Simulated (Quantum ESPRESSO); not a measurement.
## Zr: workfunction calculation

The run: workfunction calculation of Zr (slab, 5 atoms in the cell). Method and program: Kohn-Sham DFT of a periodic cell, PBE, PseudoDojo 0.4.1 SR PBE standard, no spin polarisation (Quantum ESPRESSO 7.5).

The structure derives from an entry of the Crystallography Open Database.

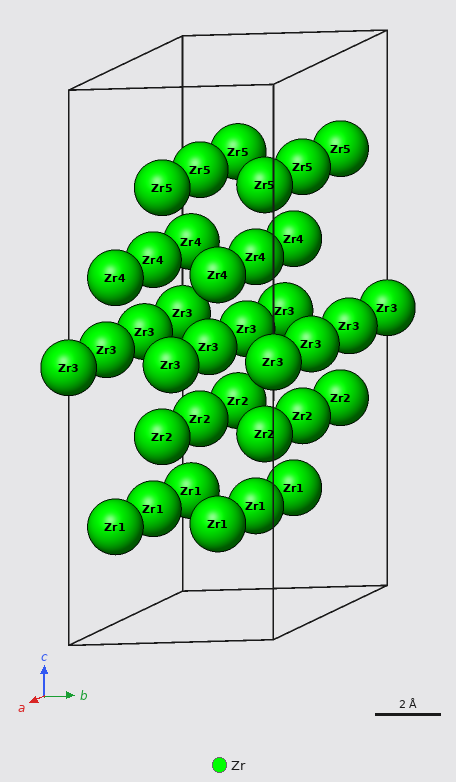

Figure 1. The input geometry (spheres-only view of the 3 × 2 repeat of the cell, with the vacuum cut short, seen slightly off an axis; atoms are numbered from 1 in the order of the input). An atom can appear more than once, as a periodic image.

**Key numbers**

```tsv
quantity	value
outcome	converged
electrons treated	60
free energy	−6885.2707 eV
work function, top face	4.28 eV
work function, bottom face	4.28 eV
Fermi energy	5.310 eV
gap on the k-point mesh	none (metallic)
work function (upper face)	4.28 eV
largest force (length of the vector)	0.473 eV/Å
hardware	2 threads of Arm Neoverse V1, 24 GiB of memory available, shared host
wall time	40 s (CPU time 76 s)
peak memory	0.26 GiB
```

The settings depart from the standard set-up of this series, which can bear on the numbers. Notes on the run: negative rho. Points of doubt noted for this run: coarse mesh.

**Input**
```
&CONTROL
  calculation = 'scf'
  prefix = 'pwscf'
  outdir = './tmp'
  pseudo_dir = './pseudo'
  tprnfor = .true.
  disk_io = 'low'
/
&SYSTEM
  ibrav = 0
  celldm(1) = 8
  nat = 5
  ntyp = 1
  ecutwfc = 66
  nbnd = 40
  occupations = 'smearing'
  smearing = 'fd'
  degauss = 0.00367493
/
&ELECTRONS
  conv_thr = 5d-09
  electron_maxstep = 150
  mixing_beta = 0.3
  mixing_mode = 'local-TF'
/
ATOMIC_SPECIES
Zr    91.2240 Zr.upf
CELL_PARAMETERS alat
  0.7533042611825   0.0000000000000  -0.0000000000000
 -0.3766521305913   0.6523806269631   0.0000000000000
  0.0000000000000   0.0000000000000   6.0035178982886
ATOMIC_POSITIONS crystal
Zr     0.6666666667    0.3333333333    0.2950966870
Zr     0.3333333333    0.6666666667    0.3975483435
Zr     0.0000000000    0.0000000000    0.5000000000
Zr     0.6666666667    0.3333333333    0.6024516565
Zr     0.3333333333    0.6666666667    0.7049033130
K_POINTS automatic
4 4 1 0 0 0
```

**File pp_density.in**
```
&INPUTPP
  prefix = 'pwscf'
  outdir = './tmp'
  filplot = 'density.dat'
  plot_num = 0
/
&PLOT
  nfile = 1
  filepp(1) = 'density.dat'
  iflag = 3
  output_format = 6
  fileout = 'density.cube'
/
```

**File pp_potential.in**
```
&INPUTPP
  prefix = 'pwscf'
  outdir = './tmp'
  filplot = 'potential.dat'
  plot_num = 11
/
&PLOT
  nfile = 1
  filepp(1) = 'potential.dat'
  iflag = 3
  output_format = 6
  fileout = 'potential.cube'
/
```

**File pp_elf.in**
```
&INPUTPP
  prefix = 'pwscf'
  outdir = './tmp'
  filplot = 'elf.dat'
  plot_num = 8
/
&PLOT
  nfile = 1
  filepp(1) = 'elf.dat'
  iflag = 3
  output_format = 6
  fileout = 'elf.cube'
/
```

Run as:
```bash
OMP_NUM_THREADS=1 mpirun -n 2 pw.x -in pw.in > pw.out
OMP_NUM_THREADS=1 mpirun -n 1 pp.x -in pp_density.in > pp_density.out
OMP_NUM_THREADS=1 mpirun -n 1 pp.x -in pp_potential.in > pp_potential.out
OMP_NUM_THREADS=1 mpirun -n 1 pp.x -in pp_elf.in > pp_elf.out
```

**Log**
```
This program is part of the open-source Quantum ESPRESSO suite
     for quantum simulation of materials; please cite
         "P. Giannozzi et al., J. Phys.:Condens. Matter 21 395502 (2009);
         "P. Giannozzi et al., J. Phys.:Condens. Matter 29 465901 (2017);
         "P. Giannozzi et al., J. Chem. Phys. 152 154105 (2020);
          URL
     in publications or presentations arising from this work. More details at

     Message from routine setup:
     using ibrav=0 with symmetry is DISCOURAGED, use correct ibrav instead

     Subspace diagonalization in iterative solution of the eigenvalue problem:
     a serial algorithm will be used

     --------------------
     sticks:   dense  smooth     PW     G-vecs:    dense   smooth      PW
     Min         330     330     99                54741    54741    8528
     Max         331     331    100                54744    54744    8531
     Sum         661     661    199               109485   109485   17059

     Using Slab Decomposition

     bravais-lattice index     =            0
     lattice parameter (alat)  =       8.0000  a.u.
     unit-cell volume          =    1510.5922 (a.u.)^3
     number of atoms/cell      =            5
     number of atomic types    =            1
     number of electrons       =        60.00
     number of Kohn-Sham states=           40
     kinetic-energy cutoff     =      66.0000  Ry
     charge density cutoff     =     264.0000  Ry
     scf convergence threshold =      5.0E-09
     mixing beta               =       0.3000
     number of iterations used =            8  local-TF  mixing
     Exchange-correlation= PBE
                           (   1   4   3   4   0   0   0)

     celldm(1)=   8.000000  celldm(2)=   0.000000  celldm(3)=   0.000000
     celldm(4)=   0.000000  celldm(5)=   0.000000  celldm(6)=   0.000000

     crystal axes: (cart. coord. in units of alat)
               a(1) = (   0.753304   0.000000  -0.000000 )
               a(2) = (  -0.376652   0.652381   0.000000 )
               a(3) = (   0.000000   0.000000   6.003518 )

     reciprocal axes: (cart. coord. in units 2 pi/alat)
               b(1) = (  1.327485  0.766424 -0.000000 )
               b(2) = ( -0.000000  1.532847  0.000000 )
               b(3) = (  0.000000  0.000000  0.166569 )

     PseudoPot. # 1 for Zr read from file:
     Zr.upf
     Pseudo is Norm-conserving + core correction, Zval = 12.0
     Generated using ONCVPSP code by D. R. Hamann
     Using radial grid of 1622 points,  6 beta functions with:
                l(1) =   0
                l(2) =   0
                l(3) =   1
                l(4) =   1
                l(5) =   2
                l(6) =   2

     atomic species   valence    mass     pseudopotential
     Zr               12.00    91.22400     Zr( 1.00)

     12 Sym. Ops., with inversion, found

   Cartesian axes

     site n.     atom                  positions (alat units)
         1        Zr     tau(   1) = (   0.3766521   0.2174602   1.7716182  )
         2        Zr     tau(   2) = (  -0.0000000   0.4349204   2.3866886  )
         3        Zr     tau(   3) = (   0.0000000   0.0000000   3.0017589  )
         4        Zr     tau(   4) = (   0.3766521   0.2174602   3.6168293  )
         5        Zr     tau(   5) = (  -0.0000000   0.4349204   4.2318997  )

     number of k points=     4  Fermi-Dirac smearing, width (Ry)=  0.0037
                       cart. coord. in units 2pi/alat
        k(    1) = (   0.0000000   0.0000000   0.0000000), wk =   0.1250000
        k(    2) = (   0.0000000   0.3832119   0.0000000), wk =   0.7500000
        k(    3) = (   0.0000000  -0.7664237   0.0000000), wk =   0.3750000
        k(    4) = (   0.3318712   0.5748178   0.0000000), wk =   0.7500000

     Dense  grid:   109485 G-vectors     FFT dimensions: (  32,  32, 250)

     Initial potential from superposition of free atoms

     starting charge      59.9882, renormalised to      60.0000

     negative rho (up, down):  2.911E-05 0.000E+00
     Starting wfcs are   50 randomized atomic wfcs

     Self-consistent Calculation

     iteration #  1     ecut=    66.00 Ry     beta= 0.30
     Davidson diagonalization with overlap
     ethr =  1.00E-02,  avg # of iterations =  4.0

     total energy              =    -506.11954700 Ry
     estimated scf accuracy    <       5.84845731 Ry

     iteration #  2     ecut=    66.00 Ry     beta= 0.30
     Davidson diagonalization with overlap
     ethr =  9.75E-03,  avg # of iterations =  1.0

     total energy              =    -505.95049224 Ry
     estimated scf accuracy    <       2.76998540 Ry

     iteration #  3     ecut=    66.00 Ry     beta= 0.30
     Davidson diagonalization with overlap
     ethr =  4.62E-03,  avg # of iterations =  1.0

     total energy              =    -505.94997663 Ry
     estimated scf accuracy    <       2.79731237 Ry

     iteration #  4     ecut=    66.00 Ry     beta= 0.30
     Davidson diagonalization with overlap
     ethr =  4.62E-03,  avg # of iterations =  1.0

     total energy              =    -506.06044551 Ry
     estimated scf accuracy    <       3.37133507 Ry

     iteration #  5     ecut=    66.00 Ry     beta= 0.30
     Davidson diagonalization with overlap
     ethr =  4.62E-03,  avg # of iterations =  1.0

     total energy              =    -506.04486112 Ry
     estimated scf accuracy    <       1.58343367 Ry

     iteration #  6     ecut=    66.00 Ry     beta= 0.30
     Davidson diagonalization with overlap
     ethr =  2.64E-03,  avg # of iterations =  1.0

     total energy              =    -506.06258645 Ry
     estimated scf accuracy    <       0.07685419 Ry

     iteration #  7     ecut=    66.00 Ry     beta= 0.30
     Davidson diagonalization with overlap
     ethr =  1.28E-04,  avg # of iterations =  2.0

     total energy              =    -506.06051681 Ry
     estimated scf accuracy    <       0.22135112 Ry

     iteration #  8     ecut=    66.00 Ry     beta= 0.30
     Davidson diagonalization with overlap
     ethr =  1.28E-04,  avg # of iterations =  1.2

     total energy              =    -506.06023474 Ry
     estimated scf accuracy    <       0.04646212 Ry

     iteration #  9     ecut=    66.00 Ry     beta= 0.30
     Davidson diagonalization with overlap
     ethr =  7.74E-05,  avg # of iterations =  3.0

     total energy              =    -506.06188002 Ry
     estimated scf accuracy    <       0.03989273 Ry

     iteration # 10     ecut=    66.00 Ry     beta= 0.30
     Davidson diagonalization with overlap
     ethr =  6.65E-05,  avg # of iterations =  1.2

     negative rho (up, down):  3.484E-03 0.000E+00

     total energy              =    -506.05346087 Ry
     estimated scf accuracy    <       0.08840716 Ry

     iteration # 11     ecut=    66.00 Ry     beta= 0.30
     Davidson diagonalization with overlap
     ethr =  6.65E-05,  avg # of iterations =  3.0

     total energy              =    -506.05811759 Ry
     estimated scf accuracy    <       0.00213078 Ry

     iteration # 12     ecut=    66.00 Ry     beta= 0.30
     Davidson diagonalization with overlap
     ethr =  3.55E-06,  avg # of iterations =  8.8

     negative rho (up, down):  4.437E-03 0.000E+00

     total energy              =    -506.05752819 Ry
     estimated scf accuracy    <       0.00351597 Ry

     iteration # 13     ecut=    66.00 Ry     beta= 0.30
     Davidson diagonalization with overlap
     ethr =  3.55E-06,  avg # of iterations =  2.2

     negative rho (up, down):  3.041E-03 0.000E+00

     total energy              =    -506.05784986 Ry
     estimated scf accuracy    <       0.00544304 Ry

     iteration # 14     ecut=    66.00 Ry     beta= 0.30
     Davidson diagonalization with overlap
     ethr =  3.55E-06,  avg # of iterations =  1.0

     negative rho (up, down):  6.986E-04 0.000E+00

     total energy              =    -506.05801925 Ry
     estimated scf accuracy    <       0.00075128 Ry

     iteration # 15     ecut=    66.00 Ry     beta= 0.30
     Davidson diagonalization with overlap
     ethr =  1.25E-06,  avg # of iterations =  1.2

     negative rho (up, down):  6.407E-04 0.000E+00

     total energy              =    -506.05803757 Ry
     estimated scf accuracy    <       0.00027029 Ry

     iteration # 16     ecut=    66.00 Ry     beta= 0.30
     Davidson diagonalization with overlap
     ethr =  4.50E-07,  avg # of iterations =  2.0

     negative rho (up, down):  7.957E-05 0.000E+00

     total energy              =    -506.05805396 Ry
     estimated scf accuracy    <       0.00002072 Ry

     iteration # 17     ecut=    66.00 Ry     beta= 0.30
     Davidson diagonalization with overlap
     ethr =  3.45E-08,  avg # of iterations =  3.8

     negative rho (up, down):  3.743E-07 0.000E+00

     total energy              =    -506.05805701 Ry
     estimated scf accuracy    <       0.00000401 Ry

     iteration # 18     ecut=    66.00 Ry     beta= 0.30
     Davidson diagonalization with overlap
     ethr =  6.68E-09,  avg # of iterations =  3.8

     total energy              =    -506.05805788 Ry
     estimated scf accuracy    <       0.00000187 Ry

     iteration # 19     ecut=    66.00 Ry     beta= 0.30
     Davidson diagonalization with overlap
     ethr =  3.11E-09,  avg # of iterations =  1.2

     negative rho (up, down):  7.982E-06 0.000E+00

     total energy              =    -506.05805882 Ry
     estimated scf accuracy    <       0.00000059 Ry

     iteration # 20     ecut=    66.00 Ry     beta= 0.30
     Davidson diagonalization with overlap
     ethr =  9.89E-10,  avg # of iterations =  3.0

     negative rho (up, down):  2.093E-06 0.000E+00

     total energy              =    -506.05805888 Ry
     estimated scf accuracy    <       0.00000003 Ry

     iteration # 21     ecut=    66.00 Ry     beta= 0.30
     Davidson diagonalization with overlap
     ethr =  5.44E-11,  avg # of iterations =  5.2

     End of self-consistent calculation

          k = 0.0000 0.0000 0.0000 ( 13727 PWs)   bands (ev):

   -43.5816 -43.5815 -43.2707 -43.2102 -43.1639 -21.8491 -21.7815 -21.5246
   -21.1892 -21.1892 -21.1892 -21.1892 -21.1839 -20.9155 -20.8943 -20.8943
   -20.8404 -20.8404 -20.8011 -20.8011   0.0542   0.6822   1.4560   2.1032
     2.3750   5.2873   5.3479   5.7010   5.8440   6.1673   6.2415   6.2415
     6.3226   6.3821   6.3822   6.4640   6.4640   6.6093   6.6094   6.6615

          k = 0.0000 0.3832 0.0000 ( 13663 PWs)   bands (ev):

   -43.5314 -43.5313 -43.2089 -43.1624 -43.1287 -21.7307 -21.7092 -21.5975
   -21.5867 -21.4932 -21.3419 -21.2810 -21.2808 -21.2195 -21.1607 -21.0542
   -21.0022 -20.9334 -20.9274 -20.8702   1.5592   2.0537   2.6837   3.2590
     3.6721   4.2187   4.5202   4.8275   5.1206   5.1430   5.4529   5.5862
     5.8453   6.2450   6.5538   6.8484   7.2575   7.2959   7.5096   7.5908

          k = 0.0000-0.7664 0.0000 ( 13686 PWs)   bands (ev):

   -43.4806 -43.4806 -43.1380 -43.1141 -43.1015 -21.9695 -21.9649 -21.7681
   -21.7150 -21.6945 -21.4700 -21.4426 -21.3710 -21.3705 -21.1959 -21.1540
   -21.1028 -21.0128 -21.0052 -20.9428   2.5258   2.6212   2.9368   3.0971
     3.2501   3.3431   3.7388   4.3466   5.0865   5.8233   6.0427   6.1456
     6.3796   6.6902   6.9587   7.0507   7.5204   7.8678   8.9298   9.0629

          k = 0.3319 0.5748 0.0000 ( 13690 PWs)   bands (ev):

   -43.4806 -43.4806 -43.1384 -43.1141 -43.1012 -21.8283 -21.8255 -21.6602
   -21.6393 -21.5770 -21.5631 -21.5191 -21.4632 -21.3726 -21.3010 -21.1686
   -21.1483 -21.1158 -21.0730 -20.9817   3.3793   3.3794   3.5510   3.6107
     4.2417   4.3175   4.5007   4.6279   4.8662   4.9298   5.1792   5.3712
     5.5085   5.6434   6.0844   6.1691   7.4341   7.6459   7.9632   8.1566

     the Fermi energy is     5.3104 ev

!    total energy              =    -506.05805888 Ry
     estimated scf accuracy    <          2.8E-09 Ry
     smearing contrib. (-TS)   =      -0.00450187 Ry
     internal energy E=F+TS    =    -506.05355702 Ry

     The total energy is F=E-TS. E is the sum of the following terms:
     one-electron contribution =   -2901.66144195 Ry
     hartree contribution      =    1455.54395067 Ry
     xc contribution           =     -99.99564719 Ry
     ewald contribution        =    1040.05958145 Ry

     convergence has been achieved in  21 iterations

     Forces acting on atoms (cartesian axes, Ry/au):

     atom    1 type  1   force =    -0.00000000    0.00000000    0.01838798
     atom    2 type  1   force =     0.00000000    0.00000000   -0.01565003
     atom    3 type  1   force =     0.00000000    0.00000000    0.00000000
     atom    4 type  1   force =    -0.00000000   -0.00000000    0.01565003
     atom    5 type  1   force =     0.00000000    0.00000000   -0.01838798

     Total force =     0.034148     Total SCF correction =     0.000259

=------------------------------------------------------------------------------=
   JOB DONE.
=------------------------------------------------------------------------------=
```

**File pp_density.out**
```
This program is part of the open-source Quantum ESPRESSO suite
     for quantum simulation of materials; please cite
         "P. Giannozzi et al., J. Phys.:Condens. Matter 21 395502 (2009);
         "P. Giannozzi et al., J. Phys.:Condens. Matter 29 465901 (2017);
         "P. Giannozzi et al., J. Chem. Phys. 152 154105 (2020);
          URL
     in publications or presentations arising from this work. More details at

     ./tmp/pwscf.save/

     IMPORTANT: XC functional enforced from input :
     Exchange-correlation= PBE
                           (   1   4   3   4   0   0   0)
     Any further DFT definition will be discarded
     Please, verify this is what you really want

     G-vector sticks info
     --------------------
     sticks:   dense  smooth     PW     G-vecs:    dense   smooth      PW
     Sum         661     661    199               109485   109485   17059

     Using Slab Decomposition

     Calling punch_plot, plot_num =   0
     Writing data to file  density.dat
     Reading data from file  density.dat

     Writing data to be plotted to file density.cube
     Plot Type: 3D                     Output format: Gaussian cube

=------------------------------------------------------------------------------=
   JOB DONE.
=------------------------------------------------------------------------------=
```

**File pp_elf.out**
```
This program is part of the open-source Quantum ESPRESSO suite
     for quantum simulation of materials; please cite
         "P. Giannozzi et al., J. Phys.:Condens. Matter 21 395502 (2009);
         "P. Giannozzi et al., J. Phys.:Condens. Matter 29 465901 (2017);
         "P. Giannozzi et al., J. Chem. Phys. 152 154105 (2020);
          URL
     in publications or presentations arising from this work. More details at

     ./tmp/pwscf.save/

     IMPORTANT: XC functional enforced from input :
     Exchange-correlation= PBE
                           (   1   4   3   4   0   0   0)
     Any further DFT definition will be discarded
     Please, verify this is what you really want

     G-vector sticks info
     --------------------
     sticks:   dense  smooth     PW     G-vecs:    dense   smooth      PW
     Sum         661     661    199               109485   109485   17059

     Using Slab Decomposition

     Calling punch_plot, plot_num =   8
     Message from routine do_elf_kin:
     elf/kin + US not fully implemented
     Writing data to file  elf.dat
     Reading data from file  elf.dat

     Writing data to be plotted to file elf.cube
     Plot Type: 3D                     Output format: Gaussian cube

=------------------------------------------------------------------------------=
   JOB DONE.
=------------------------------------------------------------------------------=
```

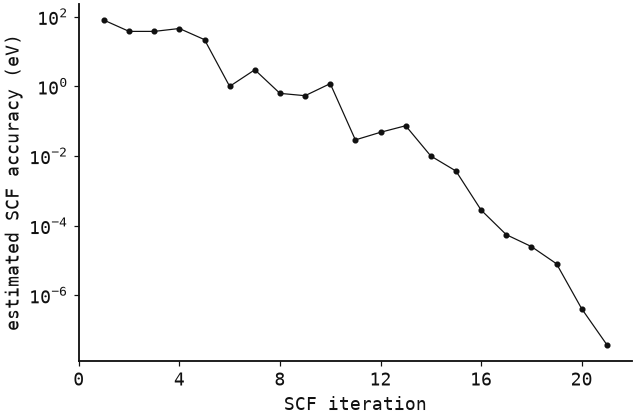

Figure 2. Convergence of the self-consistent field: estimated SCF accuracy against the iteration. The field takes 21 iterations in all.
